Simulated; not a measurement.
# The band structure of LaSi₂ with displaced atoms

LaSi₂ (space group I4₁/amd) with its atoms displaced at random by 0.16 Å (root mean square). Each dot is a state of the changed cell, its area the share of a small-cell state at that wave vector; grey lines are the bands of the unchanged cell, joined by number, so that crossings can look like narrow gaps. Computed with LDA+U (a plane-wave cutoff of 420 eV and 6 × 4 × 4 k-points). Zero is the Fermi level.

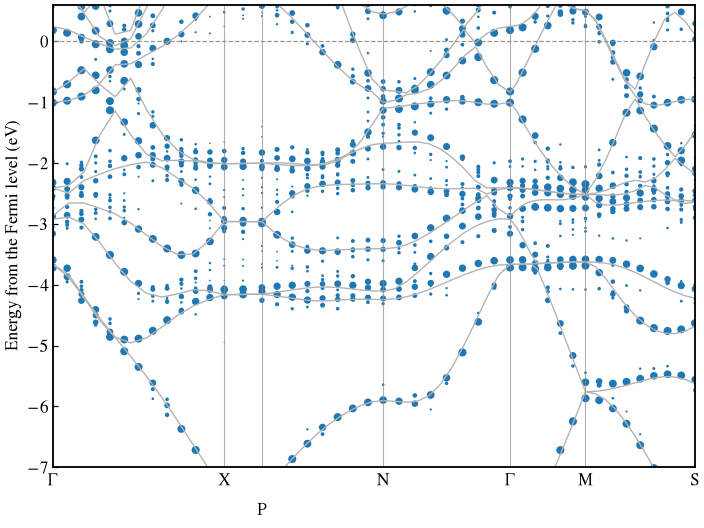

Below the Fermi level, down to −5.0 eV, 31 % of the weight still sits in levels that hold at least 0.8 of a state (levels at one energy counted together); 37 % is spread over levels that hold less than half. So the bands are blurred but not washed out by the displacements. One set of positions of 24 atoms is shown; an average over many would turn the separate levels into smooth, broadened bands. Spin–orbit coupling is left out.

Wall times of the underlying runs (LDA+U, LaSi2, cutoff 420 eV), all on 4 threads of Arm Neoverse V2, shared host:

| run | atoms | k-mesh | dense mesh | wall time |
| --- | --- | --- | --- | --- |
| SCF, states at listed k-points and DOS | 24 | 6×4×4 | – | 3.9 min |
| SCF, bands and DOS | 6 | 14×14×14 | 18×18×18 | 41 s |
